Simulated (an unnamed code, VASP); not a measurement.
## Cross-check of TiBr2 between VASP and the unnamed code

One calculation is typed for both programs; each brings its own data sets and cutoff. How far apart do they land?

Method: plane waves, with VASP 6.6.1 beside it; relaxation of cell and atoms at r2SCAN, in the unnamed code.

The database entry behind the starting cell has ideal inner coordinates that were not refined, so it need not match the best structure at ambient conditions.

## 1. The structure

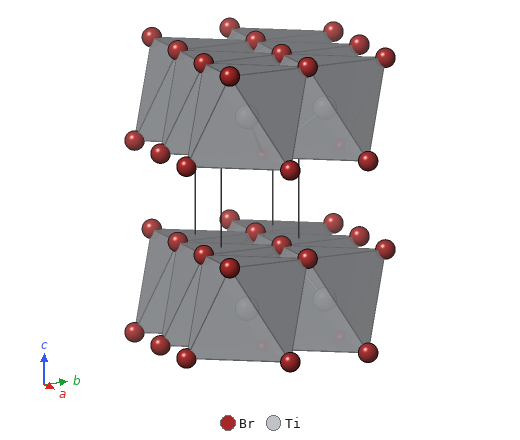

Start, viewed slightly off an axis; bromine red, titanium light grey. 2×1×1 cells are drawn. Some periodic images of atoms are drawn too.

## 2. The unnamed code: relaxation of cell and atoms, r2SCAN

The unnamed code runs on its default PAW (the set named soft_2) files.

The relaxed volume is the usual yardstick between codes: its relative difference is about their pressure difference at one cell divided by the bulk modulus.

The input, input.yaml:

```yaml
crystal:
  lattice:
    - [3.629, 0.0, 0.0]
    - [-1.8145, 3.1428061903, 0.0]
    - [0.0, 0.0, 6.492]
  atoms:
    - { symbol: Br, position: [0.6666666667, 0.3333333333, 0.75] }
    - { symbol: Br, position: [0.3333333333, 0.6666666667, 0.25] }
    - { symbol: Ti, position: [0.0, 0.0, 0.0] }
hamiltonian:
  xc: r2scan
  pseudopotentials: { kind: paw }
kpoints:
  mp_grid: { grid: [6, 6, 3] }
scf:
  occupations: { method: gaussian, width: 0.05 }
relax:
  f_tol: 0.01
  max_steps: 60
  cell: { stress_tol: 0.05 }
output:
  forces: true
  stress: true
```

Started as:

```sh
$ dft run input.yaml --threads 4 --pin off --max-ram 9216MiB --backend cpu --events-out ev --progress --plain --runs-dir out
```

Numbers of over 12 decimals in the logs are rounded to 6 here.

What it wrote:

```text
Engine: dft, aarch64-unknown-linux-gnu
Pseudopotentials: kind: paw
Pseudopotential: Br, paw, valence charge 7, recommended cutoff 500 eV (meta_gga), Br.paw
Pseudopotential: Ti, paw, valence charge 12, recommended cutoff 500 eV (meta_gga), Ti.paw
Functional definition: r2SCAN
  parameter k0 = 0.174
  parameter k1 = 0.065
  parameter a1 = 4.9479
  exchange = r2scan_x(k0 = k0, k1 = k1, a1 = a1)
  correlation = r2scan_c
Crystal: 3 atoms, lattice volume = 74.043 Å³
Basis set: ecut = 500 eV, 1907 PW (Γ), exchange–correlation on 108×108×192 points (64 copies of the dense FFT grid, shifted against one another)
Bands: 17, of which v1, the nominal top of the filled ones, is band 13 counted from 1 (12 counted from 0)
Symmetry: 12 space group operations
Space group: P-3m1 (ITA 164), of the structure as read, at distance tolerance 4.2e-5 Å
k-points: 17 of 108
Non-local potential: Br, projectors of the file, l = 0: 2, l = 1: 2, l = 2: 2
Non-local potential: Ti, projectors of the file, l = 0: 3, l = 1: 2, l = 2: 3, l = 3: 1
PAW form: soft (Blöchl's): semilocal exchange-correlation on the pseudo side does not see the compensation charge
PAW frozen core: Br, regenerated for the run's functional (the file was generated under x = pbe(κ = 0.804, μ = 0.219515), c = pbe(β = 0.066725))
PAW frozen core: Ti, regenerated for the run's functional (the file was generated under x = pbe(κ = 0.804, μ = 0.219515), c = pbe(β = 0.066725))
PAW one-centre angular grid: Br, 302 points (default); XC on 160 Gauss nodes
PAW one-centre angular grid: Ti, 590 points (default); XC on 160 Gauss nodes
Initial density: superposition of atomic densities (neutral atoms: chi_scale 0, normalization atom), corrected by the library's trained network
Initial wavefunctions: pseudopotential atomic-orbital guess
Functional: x = r2scan, c = r2scan; τ floored in thin density (d = 2e-4 eV/Å³)
SCF iter   1: F=—  HF=-8093.567663 eV  |F-HF|=—  |Δ(HF+E_count)|=         —  Δρ=8.36e-3  dr2=8.41e-2  dr2_τ=2.12e-2  ethr=1.77e-3  ⟨swp⟩=6.0  Hψ=1599  notcnv=0
preconditioner: auto → LDOS  [metal: Δε(μ)=0.019 eV  Ē_g=9.042 eV  σ=0.050 eV  W_gap=0.21  n_scr=22 (ndim 8)  ℏωp=18.3 eV  f_vac=0.028  D(μ)=4.09/eV (n_scr^D=36)  β→1.0]
SCF iter   2: F=—  HF=-8093.625270 eV  |F-HF|=—  |Δ(HF+E_count)|=   5.76e-2  Δρ=2.58e-3  dr2=7.81e-3  dr2_τ=7.65e-4  ethr=3.24e-4  ⟨swp⟩=3.0  Hψ=695  notcnv=0  defer=2
SCF iter   3: F=—  HF=-8093.626411 eV  |F-HF|=—  |Δ(HF+E_count)|=   1.14e-3  Δρ=1.81e-3  dr2=2.32e-3  dr2_τ=7.11e-5  ethr=3.00e-5  ⟨swp⟩=2.2  Hψ=486  notcnv=0  defer=2
SCF iter   4: F=—  HF=-8093.625833 eV  |F-HF|=—  |Δ(HF+E_count)|=   5.78e-4  Δρ=4.54e-4  dr2=2.37e-4  dr2_τ=7.23e-6  ethr=8.92e-6  ⟨swp⟩=2.0  Hψ=556  notcnv=0  defer=2
SCF iter   5: F=—  HF=-8093.625868 eV  |F-HF|=—  |Δ(HF+E_count)|=   3.45e-5  Δρ=2.48e-4  dr2=5.84e-5  dr2_τ=1.47e-6  ethr=9.10e-7  ⟨swp⟩=2.0  Hψ=401  notcnv=0  defer=2
SCF iter   6: F=—  HF=-8093.625862 eV  |F-HF|=—  |Δ(HF+E_count)|=   6.02e-6  Δρ=6.08e-5  dr2=3.22e-6  dr2_τ=7.76e-8  ethr=2.25e-7  ⟨swp⟩=2.0  Hψ=407  notcnv=0  defer=2
SCF iter   7: F=—  HF=-8093.625863 eV  |F-HF|=—  |Δ(HF+E_count)|=   9.12e-7  Δρ=1.19e-5  dr2=1.55e-7  dr2_τ=7.36e-9  ethr=1.24e-8  ⟨swp⟩=2.0  Hψ=501  notcnv=0  defer=2
SCF iter   8: F=-8093.625863 eV  HF=-8093.625863 eV  |F-HF|=2.54e-9  |Δ(HF+E_count)|=   4.94e-8  Δρ=5.19e-6  dr2=1.09e-8  dr2_τ=5.63e-10  ethr=3.85e-10  ⟨swp⟩=5.0  Hψ=1058  notcnv=0
SCF 1 converged in 8 iterations: F = -8093.625863 eV  dr2 = 1.09e-8
  greatest PAW one-centre occupation: 1.002 electrons in one spin orbital (limit 2), on the Ti atom at site 2 (counted from 0), in its partial waves of l = 1
relax step   1: F+E_penalty+E_count = -8093.62586259 eV  Δ(F+E_penalty+E_count) = +0.000e0 eV  max|allowed force component| = 2.012e-1 eV/Å  Δτ_max = 0.0000 Å  P = -1.892 GPa  Ω = 74.043 Å³  (8 SCF iters, dr2 threshold 1.00e-7 eV, accepted)
[...]
relax step   2: F+E_penalty+E_count = -8093.65648075 eV  Δ(F+E_penalty+E_count) = -3.062e-2 eV  max|allowed force component| = 1.731e-1 eV/Å  Δτ_max = 0.0249 Å  P = +1.057 GPa  Ω = 71.224 Å³  energy of the carried Pulay correction = +7.835e-4 eV  (7 SCF iters, dr2 threshold 3.00e-7 eV, accepted)
[...]
relax step   3: F+E_penalty+E_count = -8093.66204596 eV  Δ(F+E_penalty+E_count) = -5.565e-3 eV  max|allowed force component| = 3.264e-2 eV/Å  Δτ_max = 0.0163 Å  P = +0.193 GPa  Ω = 71.474 Å³  energy of the carried Pulay correction = +7.126e-4 eV  (7 SCF iters, dr2 threshold 3.00e-7 eV, accepted)
[...]
relax step   4: F+E_penalty+E_count = -8093.66352805 eV  Δ(F+E_penalty+E_count) = -1.482e-3 eV  max|allowed force component| = 9.621e-3 eV/Å  Δτ_max = 0.0259 Å  P = -0.094 GPa  Ω = 72.891 Å³  energy of the carried Pulay correction = +3.164e-4 eV  (7 SCF iters, dr2 threshold 1.50e-7 eV, accepted)
[...]
relax step   5: F+E_penalty+E_count = -8093.66373177 eV  Δ(F+E_penalty+E_count) = -2.037e-4 eV  max|allowed force component| = 3.066e-4 eV/Å  Δτ_max = 0.0054 Å  P = +0.009 GPa  Ω = 72.982 Å³  energy of the carried Pulay correction = +2.913e-4 eV  (7 SCF iters, dr2 threshold 5.78e-8 eV, accepted)
[...]
relax step   6: F+E_penalty+E_count = -8093.66360514 eV  Δ(F+E_penalty+E_count) = +1.266e-4 eV  max|allowed force component| = 3.961e-4 eV/Å  Δτ_max = 0.0000 Å  P = +0.008 GPa  Ω = 72.982 Å³  stress off target by 1.85e-2 GPa  SCF on the basis re-selected at this cell (its energy is not comparable with the rows above)  (6 SCF iters)
basis re-selected at this cell: Δ(F+E_penalty+E_count) = +1.266e-4 eV, ΔP = -0.002 GPa vs the last step (what re-selecting the basis moved, of the pressure what is left beyond the Pulay correction that the steps carried, after the strain that the cell walked since its last selection, with what the two solves' SCF thresholds leave and, on support functions, any second-order correction that the steps lacked; it is no measure of the basis error at this ecutwfc). The dense FFT grid was sized anew with the basis: this SCF ran on 27×27×50 points, the steps before it on 27×27×48, so part of this shift can come from that change (see relax.cell in the input reference). [rest of the remark cut]
SCF converged after 6 iterations
Free energy (F): -8093.663605 eV
Harris-Foulkes:  -8093.663605 eV  (|F-HF|=9.09e-13)
Internal energy: -8093.658967 eV  (E = F + TS)
E sigma→0 (E₀):  -8093.661286 eV
Entropy (-TS):   -0.004639 eV (-1.546 meV/atom)
Fermi energy:    8.090861 eV
--- Per-component energies (eV) ---
  E_band       = -259.444825
  E_kinetic    = 542.121322
  E_local      = -1985.616194  (includes V_loc(G=0)·N_el)
  E_nonlocal   = 150.367706
  E_hartree    = 789.183802
  E_xc         = -594.877200
  E_vxc        = -361.835361  (∫ρ·V_xc dr)
  E_paw        = -5598.391536  (= ΣΔE_a)
  E_vpaw       = -203.068401  (= ΣTr[D̂ρ^β])
  E_aug_tail   = 0.000098  (compensation charges beyond the density's cutoff)
  E_vtau       = 20.218491  (kinetic-family band-sum trace: ∫τ·v_τ [+ j·A + Jᵃ·Aᵃ] dr)
  E_ewald      = -1395.877120
  E_core_change = -0.569845  (= ΣΔE_core)
  E_smearing   = -0.004639  (= −TS)
  E_closure    = 0.000000  (closes the sum)
  Σ components = -8093.663605   (vs F -8093.663605, Δ=0.00e0)
--- Forces (eV/Å), atoms counted from 1 ---
  atom   1  Br     0.00000000     0.00000000     0.00039613
  atom   2  Br     0.00000000     0.00000000    -0.00039613
  atom   3  Ti     0.00000000     0.00000000     0.00000000
  max |Σ_I F_I| component: 4.63e-18 eV/Å
--- Stress (GPa, compression-positive) ---
        0.002403       0.000000       0.000000
        0.000000       0.002403      -0.000000
        0.000000      -0.000000       0.018543
  P = ⅓ Tr σ = 0.0078 GPa (0.078 kbar)
--- Relaxed structure (5 steps of the walk, 5 accepted, 1 SCFs on fresh bases) ---
  F+E_penalty+E_count = -8093.66360514 eV   max|allowed force component| = 3.961e-4 eV/Å   (the final SCF, on the basis selected at the relaxed cell)
  cell:  # Å, volume = 72.9820 Å³
    - [3.517160, 0.0, 0.0]
    - [-1.758580, 3.045950, 0]
    - [0.0, 0, 6.812408]
  atoms:
    - { symbol: Br, position: [0.666667, 0.333333, 0.756154] }
    - { symbol: Br, position: [0.333333, 0.666667, 0.243846] }
    - { symbol: Ti, position: [0, 0, 0] }
```

Elapsed: 7 s, on 4 threads of Arm Neoverse V2, shared host; peak memory 0.51 GiB; 23 s of CPU time.

## 3. VASP: relaxation of cell and atoms, r2SCAN

The same cell, functional, mesh and smearing now go to VASP, with its own data sets and cutoff.

Lines of VASP's logs that name or quote its potential files are left out.

The input, INCAR:

```
SYSTEM = TiBr2
PREC = Accurate
ENCUT = 350
EDIFF = 1E-06
NELM = 120
ISMEAR = 0
SIGMA = 0.05
LREAL = .FALSE.
ALGO = Normal
METAGGA = R2SCAN
LASPH = .TRUE.
NBANDS = 15
LORBIT = 11
LWAVE = .FALSE.
LCHARG = .FALSE.
KPAR = 4
IBRION = 2
NSW = 40
ISIF = 3
EDIFFG = -0.02
POTIM = 0.4
```

The input, POSCAR:

```
TiBr2
1.0
    3.6290000000      0.0000000000      0.0000000000
   -1.8145000000      3.1428061903      0.0000000000
    0.0000000000      0.0000000000      6.4920000000
Br Ti
2 1
Direct
    0.6666666667      0.3333333333      0.7500000000
    0.3333333333      0.6666666667      0.2500000000
    0.0000000000      0.0000000000      0.0000000000
```

The input, KPOINTS:

```
Automatic mesh
0
Gamma
6 6 3
0 0 0
```

Potentials, in the order of the species: Br and Ti (PBE family, release 64).

Started as:

```sh
$ mpirun -np 4 vasp_std
```

What it wrote:

```text
[banner, memory and clock lines left out]
running    4 mpi-ranks, on    1 nodes
 distrk:  each k-point on    1 cores,    4 groups
 distr:  one band on    1 cores,    1 groups

 POSCAR found type information on POSCAR BrTi
 POSCAR found :  2 types and       3 ions
|                                                                             |
|               ----> ADVICE to this user running VASP <----                  |
|                                                                             |
|     You enforced a specific xc type in the INCAR file but a different       |
|     [... a line on the potential file left out ...]
|     I HOPE YOU KNOW WHAT YOU ARE DOING!                                     |
|                                                                             |

 LDA part: xc-table for (None), standard interpolation
 POSCAR, INCAR and KPOINTS ok, starting setup
 FFT: planning ... GRIDC
 FFT: planning ... GRID_SOFT
 FFT: planning ... GRID
 WAVECAR not read
 entering main loop
       N       E                     dE             d eps       ncg     rms          rms(c)
DAV:   1     0.751307172165E+02    0.75131E+02   -0.59772E+03   510   0.777E+02
DAV:   2    -0.362004012219E+02   -0.11133E+03   -0.10488E+03   650   0.176E+02
DAV:   3    -0.466745739775E+02   -0.10474E+02   -0.10277E+02   629   0.670E+01
DAV:   4    -0.468304541027E+02   -0.15588E+00   -0.15578E+00   615   0.921E+00
DAV:   5    -0.468324622134E+02   -0.20081E-02   -0.20081E-02   629   0.105E+00    0.108E+01
DAV:   6    -0.429449099233E+02    0.38876E+01   -0.91816E+00   602   0.208E+01    0.406E+00
DAV:   7    -0.429047870164E+02    0.40123E-01   -0.49002E-01   597   0.744E+00    0.276E+00
DAV:   8    -0.429017628517E+02    0.30242E-02   -0.14948E-01   643   0.290E+00    0.429E-01
DAV:   9    -0.429025595666E+02   -0.79671E-03   -0.12677E-02   524   0.841E-01    0.370E-01
DAV:  10    -0.429031923965E+02   -0.63283E-03   -0.10279E-03   601   0.278E-01    0.915E-02
DAV:  11    -0.429033119605E+02   -0.11956E-03   -0.27882E-04   566   0.127E-01    0.421E-02
DAV:  12    -0.429033506157E+02   -0.38655E-04   -0.10097E-04   594   0.628E-02    0.226E-02
DAV:  13    -0.429033533070E+02   -0.26913E-05   -0.13337E-05   601   0.180E-02    0.990E-03
DAV:  14    -0.429033549182E+02   -0.16112E-05   -0.33628E-06   438   0.105E-02    0.519E-03
DAV:  15    -0.429033556473E+02   -0.72908E-06   -0.47376E-07   276   0.571E-03
   1 F= -.42903356E+02 E0= -.42901475E+02  d E =-.429034E+02
[... from here on, the cycles between the ionic steps are left out ...]
   2 F= -.42924786E+02 E0= -.42923212E+02  d E =-.214302E-01
   3 F= -.42924798E+02 E0= -.42923218E+02  d E =-.214428E-01
   5 F= -.42936603E+02 E0= -.42934236E+02  d E =-.118047E-01
   6 F= -.42936642E+02 E0= -.42934287E+02  d E =-.118434E-01
   7 F= -.42936640E+02 E0= -.42934281E+02  d E =-.118416E-01
   8 F= -.42937141E+02 E0= -.42934778E+02  d E =-.500532E-03
   9 F= -.42938136E+02 E0= -.42935762E+02  d E =-.149553E-02
  10 F= -.42938083E+02 E0= -.42935679E+02  d E =-.144336E-02
  11 F= -.42938441E+02 E0= -.42936054E+02  d E =-.180121E-02
  12 F= -.42938660E+02 E0= -.42936274E+02  d E =-.218742E-03
  13 F= -.42939129E+02 E0= -.42936746E+02  d E =-.687371E-03
  14 F= -.42939213E+02 E0= -.42936837E+02  d E =-.771485E-03
 curvature:  -1.67 expect dE=-0.453E-03 dE for cont linesearch -0.509E-04
 ZBRENT: bracketing found
 ZBRENT: interpolating
 opt :   1.2182  next Energy=   -42.939313 (dE=-0.872E-03)
 bond charge predicted
       N       E                     dE             d eps       ncg     rms          rms(c)
DAV:   1    -0.429390273833E+02    0.18552E-03   -0.75678E-02   510   0.152E+00    0.117E-01
DAV:   2    -0.429393599103E+02   -0.33253E-03   -0.31246E-03   573   0.447E-01    0.696E-02
DAV:   3    -0.429393301933E+02    0.29717E-04   -0.40822E-05   664   0.554E-02    0.448E-02
DAV:   4    -0.429393148981E+02    0.15295E-04   -0.68207E-05   636   0.499E-02    0.160E-02
DAV:   5    -0.429393166641E+02   -0.17660E-05   -0.83578E-06   559   0.240E-02    0.418E-03
DAV:   6    -0.429393171959E+02   -0.53180E-06   -0.56354E-07   332   0.597E-03
  15 F= -.42939317E+02 E0= -.42936939E+02  d E =-.875932E-03
 curvature:  -3.28 expect dE=-0.132E-03 dE for cont linesearch -0.315E-06
 trial: gam= 0.07150 g(F)=  0.661E-05 g(S)=  0.337E-04 ort =-0.273E-04 (trialstep = 0.374E+00)
 search vector abs. value=  0.760E-04
 reached required accuracy - stopping structural energy minimisation
```

Hardware: 4 MPI ranks of Intel Xeon Platinum 8375C at 2.90GHz (Ice Lake), shared host.

Parts of OUTCAR (step 3):

```text
ion  position               nearest neighbor table
   1  0.667  0.333  0.750-   3 2.65   3 2.65   3 2.65
   2  0.333  0.667  0.250-   3 2.65   3 2.65   3 2.65
   3  0.000  0.000  0.000-   1 2.65   2 2.65   2 2.65   1 2.65   1 2.65   2 2.65

  LATTYP: Found a hexagonal cell.
 ALAT       =     3.6290000000
 C/A-ratio  =     1.7889225682

 Subroutine GETGRP returns: Found 12 space group operations
 (whereof 12 operations were pure point group operations)

The static configuration has the point symmetry D_3d.

 Found     17 irreducible k-points:

   k-points           NKPTS =     17   k-points in BZ     NKDIM =     17   number of bands    NBANDS=     15

   dimension x,y,z NGX =    24 NGY =   24 NGZ =   40
   dimension x,y,z NGXF=    48 NGYF=   48 NGZF=   80

   ENCUT  =  350.0 eV  25.72 Ry    5.07 a.u.   5.54  5.54  9.90*2*pi/ulx,y,z

   NELECT =      18.0000    total number of electrons

 k-points in reciprocal lattice and weights: Automatic mesh
   0.00000000  0.00000000  0.00000000       0.009
   0.16666667 -0.00000000  0.00000000       0.056
   0.33333333  0.00000000  0.00000000       0.056
   0.50000000 -0.00000000  0.00000000       0.028
   0.16666667  0.16666667  0.00000000       0.056
   0.33333333  0.16666667  0.00000000       0.111
   0.33333333  0.33333333  0.00000000       0.019
   0.00000000  0.00000000  0.33333333       0.019
   0.16666667 -0.00000000  0.33333333       0.056
[...]
-0.16666667  0.50000000  0.33333333       0.111
   0.33333333  0.33333333  0.33333333       0.037

 average (electrostatic) potential at core
       1 -68.4173       2 -68.4173       3 -30.5992

 E-fermi :   3.8413

 k-point     1 :       0.0000    0.0000    0.0000
  band No.  band energies     occupation
    ...
      7       0.6722      2.00000
      8       0.6722      2.00000
      9       3.5092      2.00000
     10       3.8568      0.65958
     11       3.8568      0.65958
     12       5.4347      0.00000
     13       5.4347      0.00000
     14       6.7991      0.00000
     15       8.4043      0.00000

 k-point     2 :       0.1667   -0.0000    0.0000
  band No.  band energies     occupation
    ...
      5      -0.7141      2.00000
      6      -0.5716      2.00000
      7      -0.3333      2.00000
      8       0.2750      2.00000
      9       3.4979      2.00000
     10       3.9913      0.00002
     11       4.1697      0.00000
     12       5.3813      0.00000
     13       5.4949      0.00000
     14       7.9003      0.00000
    ...

 k-point     3 :       0.3333    0.0000    0.0000
  band No.  band energies     occupation
    ...
      5      -2.2725      2.00000
      6      -0.9013      2.00000
      7      -0.7490      2.00000
      8      -0.2877      2.00000
      9       3.1009      2.00000
     10       4.6298      0.00000
     11       4.6375      0.00000
     12       5.7068      0.00000
     13       5.8759      0.00000
     14       8.6257      0.00000
    ...

  Total       -0.0169477     -0.0169477      0.0451923      0.0000000      0.0000000      0.0000000
  in kB       -0.3734193     -0.3734193      0.9957480      0.0000000      0.0000000      0.0000000
  external PRESSURE =       0.0829698 kB  Pullay stress =       0.0000000 kB

  energy-cutoff  :      350.00
  volume of cell :       72.72
      direct lattice vectors                 reciprocal lattice vectors
     3.524684552 -0.000000000 -0.000000000     0.283713332  0.163801969 -0.000000000
    -1.762342276  3.052466363  0.000000000     0.000000000  0.327603938 -0.000000000
     0.000000000  0.000000000  6.758559723    -0.000000000 -0.000000000  0.147960518

 POSITION                                       TOTAL-FORCE (eV/Angst)
 -----------------------------------------------------------------------------------
      1.76234      1.01749      5.10669         0.000000     -0.000000     -0.009252
     -0.00000      2.03498      1.65187        -0.000000      0.000000      0.009252
     -1.76234      3.05247      0.00000        -0.000000     -0.000000      0.000000
 -----------------------------------------------------------------------------------
    total drift:                                0.000000     -0.000000      0.000000

  FREE ENERGIE OF THE ION-ELECTRON SYSTEM (eV)
  ---------------------------------------------------
  free  energy   TOTEN  =       -42.9393171959 eV

  energy  without entropy=      -42.9345602113  energy(sigma->0) =      -42.93693870

 reached required accuracy - stopping structural energy minimisation

 total charge
# of ion       s       p       d       tot
------------------------------------------
    1        1.608   3.299   0.040   4.946
    2        1.608   3.299   0.040   4.946
    3        0.309   0.446   2.462   3.217
--------------------------------------------------
tot          3.526   7.043   2.541  13.109

[... 3 further parts left out ...]
```

CONTCAR:

```
TiBr2
   1.00000000000000
     3.5246845522820238   -0.0000000000000000   -0.0000000000000000
    -1.7623422761410119    3.0524663625719879    0.0000000000000000
     0.0000000000000000    0.0000000000000000    6.7585597233714338
  Br              Ti
     2     1
Direct
     0.6666666667000030    0.3333333332999970    0.7555888082745377
     0.3333333332999970    0.6666666667000030    0.2444111917254624
     0.0000000000000000    1.0000000000000000    0.0000000000000000
```

## 4. Differences

Known differences besides the PAW data sets themselves: VASP keeps PBE cores, the unnamed code makes them for the functional; both relaxations stop at a tolerance, which leaves soft axes loose, and VASP keeps its plane-wave basis; the data sets hold 26 valence electrons in the unnamed code (default PAW (the set named soft_2) files) and 18 in VASP; the cutoff is 500 eV in the unnamed code and 350 eV in VASP; the unnamed code adds a Pulay correction to the stress that steers its cell, VASP none. Total energies have different zeros and are not compared.

The two programs side by side:

| quantity | unnamed code | VASP | difference |
| --- | --- | --- | --- |
| volume (Å³) | 72.98 | 72.72 | +0.37 % |
| edge a after relaxation, in the typed setting (Å) | 3.517 | 3.525 | -0.21 % |
| edge c after relaxation, in the typed setting (Å) | 6.812 | 6.759 | +0.80 % |

The walks stopped with 0.01 GPa left in the unnamed code and 0.01 GPa in VASP; each walk ends within a tolerance, so the volume difference is uncertain by about these residues over the bulk modulus, most in soft cells.

## 5. What came out

| Property | Result |
| --- | --- |
| difference in edge c after relaxation, in the typed setting (relaxation of cell and atoms, r2SCAN) | 0.80 % |

What this shows: The difference in edge c after relaxation, in the typed setting is 0.80 % (relaxation of cell and atoms, r2SCAN), within the 1.2 % picked in this series as the mark of a large difference, as far as the stopping tolerances let one tell. How closely two codes agree says nothing of how well the functional describes the real material.

[Lines on the potential files, build, host, timing and source positions are cut from VASP's logs without a mark.]

[Logs are printed without paths, hosts, clocks, repeated set-up lines and the standing remarks that a program may print on its own settings, such as how far it seeks lower states.]

[Hosts, paths, dates, database ids (printed as entryN), source tags and the programs' standing remarks are cut or masked in the printed files.]
